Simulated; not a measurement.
## Run report: Zr3N2, single-point calculation

The run: single-point calculation of Zr3N2 (R-3c, 10 atoms in the cell). Method and program: DFT, PBEsol, plane waves, PAW, no spin polarisation.

The structure derives from a Materials Project entry. Some settings of this run were made unusual or wrong on purpose.

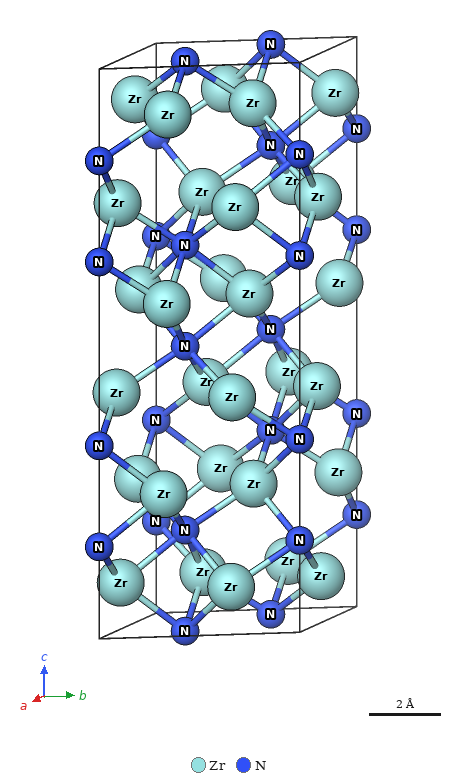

The input geometry (ball-and-stick view of the cell 3 times as large as that of the calculation, set on its symmetry axes, seen slightly off an axis). An atom can appear more than once, as a periodic image. Near neighbours in the periodic cell (some may lie outside the picture): Zr has 4 N at 2.35 to 2.36 Å; N has 6 Zr at 2.35 to 2.36 Å.

### Input file
```yaml
crystal:
  lattice:
    - [2.9114480076, 1.6809252909, 5.4014176209]
    - [-2.9114480076, 1.6809252909, 5.4014176209]
    - [0.0, -3.3618505818, 5.4014176209]
  atoms:
    - { symbol: Zr, position: [0.4286541196, 0.0713458804, 0.75] }
    - { symbol: Zr, position: [0.0713458804, 0.75, 0.4286541196] }
    - { symbol: Zr, position: [0.75, 0.4286541196, 0.0713458804] }
    - { symbol: Zr, position: [0.25, 0.5713458804, 0.9286541196] }
    - { symbol: Zr, position: [0.9286541196, 0.25, 0.5713458804] }
    - { symbol: Zr, position: [0.5713458804, 0.9286541196, 0.25] }
    - { symbol: "N", position: [0.3386805749, 0.3386805749, 0.3386805749] }
    - { symbol: "N", position: [0.1613194251, 0.1613194251, 0.1613194251] }
    - { symbol: "N", position: [0.8386805749, 0.8386805749, 0.8386805749] }
    - { symbol: "N", position: [0.6613194251, 0.6613194251, 0.6613194251] }
basis:
  ecutwfc: 420
kpoints:
  mp_grid: { grid: [12, 11, 13] }
hamiltonian:
  xc: pbesol
scf:
  occupations: { method: gaussian, width: 0.1 }
  max_iter: 80
output:
  forces: true
  eigenvalues: true
  stress: true
```

Hardware: 2 threads of Arm Neoverse V1, 24 GiB of memory available, shared host.

Launched with:
```bash
dft run input.yaml --threads 2 --pin off --max-ram 5120MiB --backend cpu --events-out ev --progress --plain --runs-dir out
```

### Log
```
Warning: crystal.symmetry: narrowed to the stabiliser of the k-point mesh — unitary ops 12 → 2; excluded 10 operations that carry a point of the 12×11×13 mesh (shift [0, 0, 0]) off the mesh (the run samples exactly the mesh kpoints.mp_grid names, as under crystal.symmetry.detect: false, and its converged state has the mesh's symmetry, not the crystal's; ε∞, the Born charges and the force constants of a linear response (`dielectric:` by the response, `phonons.method: dfpt`) are averaged over those of the crystal's operations that the state keeps within a tolerance, where `mesh_tensors`, `unaveraged_element` or `gamma_mean_max_change_ev_ang2` stands beside them; a row that `dielectric.field_direction` solves alone is averaged likewise, with nothing beside; a Γ-centred mesh of equal divisions is mapped onto itself by every operation and keeps the whole group, as does a half-shifted one under kpoints.further_shifts: images)
Engine: dft, aarch64-unknown-linux-gnu
Pseudopotentials: kind: paw
Pseudopotential: Zr, paw, valence charge 12, recommended cutoff 420 eV (normal), Zr.paw
Pseudopotential: N, paw, valence charge 5, recommended cutoff 420 eV (normal), N.paw
Functional definition: PBEsol
  exchange = pbesol_x
  correlation = pbesol_c
Crystal: 10 atoms, lattice volume = 158.605 Å³
Basis set: ecut = 420 eV, 3163 PW (Γ), exchange–correlation on 90×90×90 points (8 copies of the dense FFT grid, shifted against one another)
Bands: 56, of which v1, the nominal top of the filled ones, is band 46 counted from 1 (45 counted from 0)
Symmetry: 2 space group operations
k-points: 859 of 1716
Non-local potential: Zr, projectors of the file, l = 0: 3, l = 1: 2, l = 2: 2, l = 3: 2
Non-local potential: N, projectors of the file, l = 0: 2, l = 1: 2, l = 2: 1
PAW form: soft (Blöchl's): semilocal exchange-correlation on the pseudo side does not see the compensation charge
PAW frozen core: Zr, regenerated for the run's functional, and the local potential with it (the file was generated under x = pbe(κ = 0.804, μ = 0.2195149727645171), c = pbe(β = 0.06672455060314922))
PAW frozen core: N, regenerated for the run's functional, and the local potential with it (the file was generated under x = pbe(κ = 0.804, μ = 0.2195149727645171), c = pbe(β = 0.06672455060314922))
PAW one-centre angular grid: Zr, 590 points (default); XC on 64 Gauss nodes
PAW one-centre angular grid: N, 110 points (default); XC on 64 Gauss nodes
Initial density: superposition of atomic densities (neutral atoms: chi_scale 0, normalization atom), corrected by the library's trained network
Initial wavefunctions: pseudopotential atomic-orbital guess
Functional: x = pbesol(κ = 0.804, μ = 0.12345679012345678), c = pbesol(β = 0.046)
SCF iter   1: F=—  HF=-26300.396615 eV  |F-HF|=—  |Δ(HF+E_count)|=         —  Δρ=6.30e-3  dr2=4.62e-2  ethr=1.77e-3  ⟨swp⟩=5.4  Hψ=186741  notcnv=0
preconditioner: auto → Kerker (q_TF=auto, 2.492 Å⁻¹)  [metal: Δε(μ)=0.000 eV  Ē_g=7.055 eV  σ=0.100 eV  W_gap=0.00  n_scr=46 (ndim 8)  ℏωp=19.6 eV  f_vac=0.000  D(μ)=4.11/eV (n_scr^D=26)]
SCF iter   2: F=—  HF=-26300.384422 eV  |F-HF|=—  |Δ(HF+E_count)|=   1.22e-2  Δρ=2.78e-3  dr2=7.81e-3  ethr=5.02e-5  ⟨swp⟩=2.0  Hψ=70006  notcnv=0
SCF iter   3: F=—  HF=-26300.383482 eV  |F-HF|=—  |Δ(HF+E_count)|=   9.40e-4  Δρ=1.38e-3  dr2=2.20e-3  ethr=8.49e-6  ⟨swp⟩=2.8  Hψ=83459  notcnv=0
SCF iter   4: F=—  HF=-26300.383192 eV  |F-HF|=—  |Δ(HF+E_count)|=   2.90e-4  Δρ=1.96e-4  dr2=7.80e-5  ethr=2.39e-6  ⟨swp⟩=2.3  Hψ=67259  notcnv=0
SCF iter   5: F=—  HF=-26300.383213 eV  |F-HF|=—  |Δ(HF+E_count)|=   2.10e-5  Δρ=3.99e-5  dr2=4.37e-6  ethr=8.48e-8  ⟨swp⟩=2.2  Hψ=57187  notcnv=0
SCF iter   6: F=—  HF=-26300.383212 eV  |F-HF|=—  |Δ(HF+E_count)|=   1.31e-6  Δρ=9.86e-6  dr2=2.16e-7  ethr=4.75e-9  ⟨swp⟩=2.0  Hψ=55624  notcnv=0
SCF iter   7: F=-26300.383212 eV  HF=-26300.383212 eV  |F-HF|=9.26e-9  |Δ(HF+E_count)|=   3.64e-8  Δρ=2.50e-6  dr2=1.50e-8  ethr=1.09e-10  ⟨swp⟩=10.3  Hψ=178708  notcnv=0
SCF 1 converged in 7 iterations: F = -26300.383212 eV  dr2 = 1.50e-8
  greatest PAW one-centre occupation: 0.996 electrons in one spin orbital (limit 2), on the Zr atom at site 3 (counted from 0), in its partial waves of l = 0
```

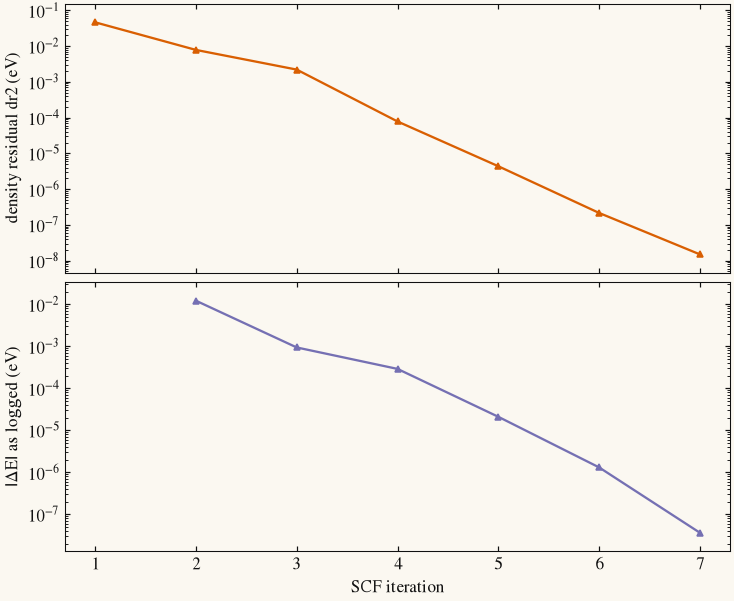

Convergence of the self-consistent field: density residual dr2 and size of the energy change against the SCF iteration. The residual falls at every step.

```
SCF converged after 7 iterations
Free energy (F): -26300.383212 eV
Harris-Foulkes:  -26300.383212 eV  (|F-HF|=9.26e-9)
Internal energy: -26300.362453 eV  (E = F + TS)
E sigma→0 (E₀):  -26300.372833 eV
Entropy (-TS):   -0.020759 eV (-2.076 meV/atom)
Fermi energy:    13.919888 eV
--- Per-component energies (eV) ---
  E_band       = -494.701213
  E_kinetic    = 2499.640462
  E_local      = -4329.523801  (includes V_loc(G=0)·N_el)
  E_nonlocal   = 661.522036
  E_hartree    = 1338.237774
  E_xc         = -1199.081402
  E_vxc        = -1443.828008  (∫ρ·V_xc dr)
  E_paw        = -17884.801393  (= ΣΔE_a)
  E_vpaw       = -558.990141  (= ΣTr[D̂ρ^β])
  E_aug_tail   = 0.000481  (compensation charges beyond the density's cutoff)
  E_ewald      = -7387.463327
  E_core_change = 1.106718  (= ΣΔE_core)
  E_smearing   = -0.020759  (= −TS)
  E_closure    = -0.000000  (closes the sum)
  Σ components = -26300.383212   (vs F -26300.383212, Δ=0.00e0)
--- Forces (eV/Å), atoms counted from 1 ---
  atom   1  Zr    -0.00067048     0.00005887    -0.00016206
  atom   2  Zr     0.00059593    -0.00007237    -0.00024740
  atom   3  Zr     0.00050814     0.00013096     0.00011631
  atom   4  Zr    -0.00050814    -0.00013096    -0.00011631
  atom   5  Zr    -0.00059593     0.00007237     0.00024740
  atom   6  Zr     0.00067048    -0.00005887     0.00016206
  atom   7  N     -0.00001250    -0.00031689     0.00181413
  atom   8  N      0.00000699     0.00018566    -0.00164893
  atom   9  N     -0.00000699    -0.00018566     0.00164893
  atom  10  N      0.00001250     0.00031689    -0.00181413
  max |Σ_I F_I| component: 0.00e0 eV/Å
--- Stress (GPa, compression-positive) ---
      -19.419271       0.001740      -0.000311
        0.001740     -19.414852       0.000179
       -0.000311       0.000179     -19.493561
  P = ⅓ Tr σ = -19.4426 GPa (-194.426 kbar)
--- Band table (eV; the first three rows and the last of 859) ---
  k-point 0: bands = ["-34.9063", "-34.8093", "-34.7954", "-34.7954", "-34.7866", "-34.7865", "-13.4647", "-13.3127", "-13.1961", "-13.1960", "-13.1060", "-13.1060", "-13.0941", "-12.9752", "-12.9168", "-12.7569", "-12.7569", "-12.7466", "-12.7465", "-12.6871", "-12.6870", "-12.6161", "-12.6105", "-12.6104", "-0.9253", "-0.1183", "0.1302", "0.5096", "8.0021", "8.4835", "8.4835", "9.3259", "9.3259", "9.5716", "10.5229", "10.5229", "10.5451", "10.5455", "10.5455", "10.9786", "11.3744", "13.6364", "13.6364", "13.8475", "14.0545", "14.0546", "14.4714", "14.7267", "14.7267", "14.7305", "15.0848", "15.0848", "15.6154", "15.6154", "16.7488", "16.7489"]
  k-point 1: bands = ["-34.9046", "-34.8090", "-34.7967", "-34.7959", "-34.7869", "-34.7863", "-13.4586", "-13.3254", "-13.2039", "-13.1766", "-13.1456", "-13.1077", "-13.0495", "-12.9611", "-12.9062", "-12.7760", "-12.7583", "-12.7447", "-12.7360", "-12.6961", "-12.6897", "-12.6233", "-12.6169", "-12.6113", "-0.9034", "-0.1159", "0.1201", "0.4938", "8.0394", "8.5004", "8.5114", "9.2778", "9.3403", "9.5791", "10.3825", "10.4453", "10.5288", "10.5836", "10.6380", "10.9339", "11.4770", "13.5444", "13.5889", "13.7180", "13.9557", "14.1919", "14.4360", "14.5689", "14.7329", "14.7490", "15.1597", "15.3928", "15.6253", "15.6652", "16.6688", "16.7067"]
  k-point 2: bands = ["-34.8997", "-34.8090", "-34.7999", "-34.7970", "-34.7880", "-34.7860", "-13.4407", "-13.3465", "-13.2263", "-13.1798", "-13.1483", "-13.0926", "-12.9971", "-12.9271", "-12.8833", "-12.8018", "-12.7631", "-12.7442", "-12.7330", "-12.7155", "-12.7004", "-12.6532", "-12.6226", "-12.6152", "-0.8397", "-0.1083", "0.0904", "0.4476", "8.1472", "8.5491", "8.5887", "9.1837", "9.3807", "9.5664", "10.1993", "10.3268", "10.4862", "10.6008", "10.6800", "10.8450", "11.7018", "13.3436", "13.4374", "13.5804", "13.8045", "14.0114", "14.4421", "14.7183", "14.7466", "14.7517", "15.3231", "15.7534", "15.7585", "15.8293", "16.5778", "16.6268"]
  k-point 858: bands = ["-34.8465", "-34.8265", "-34.8174", "-34.8130", "-34.7959", "-34.7811", "-13.3682", "-13.2426", "-13.1980", "-13.1167", "-13.1080", "-13.0356", "-13.0112", "-12.9386", "-12.8852", "-12.8576", "-12.8034", "-12.7769", "-12.7740", "-12.7280", "-12.7167", "-12.7031", "-12.6994", "-12.6587", "-0.2977", "-0.1469", "0.0109", "0.0442", "8.2069", "8.7183", "8.8127", "9.1838", "9.6365", "9.6940", "9.8053", "9.9192", "10.4399", "10.4733", "10.6697", "10.7282", "12.0971", "12.7929", "13.0795", "13.1477", "13.2235", "13.5206", "13.7565", "14.8687", "15.2105", "15.4175", "15.9415", "16.4938", "16.9076", "17.0683", "17.1660", "17.4247"]
```

### Outcome

```tsv
quantity	value
outcome	converged
space group (tolerance 0.01 Å)	R-3c (167)
electrons treated	92
free energy	−26300.3832 eV
Fermi energy	13.920 eV
gap on the k-point mesh	none (metallic)
pressure	−19.44 GPa
largest force (length of the vector)	0.002 eV/Å
wall time	3.8 min (CPU time 7.6 min)
peak memory	4.1 GiB
```

### Notes

The input was spoiled on purpose: a mesh that breaks the symmetry (`kpoints.mp_grid.grid`). The run converged; whether the setting changed the result can't be told without a sound run beside it. Warnings of the run: the k-point mesh lowers the symmetry that the run can use.
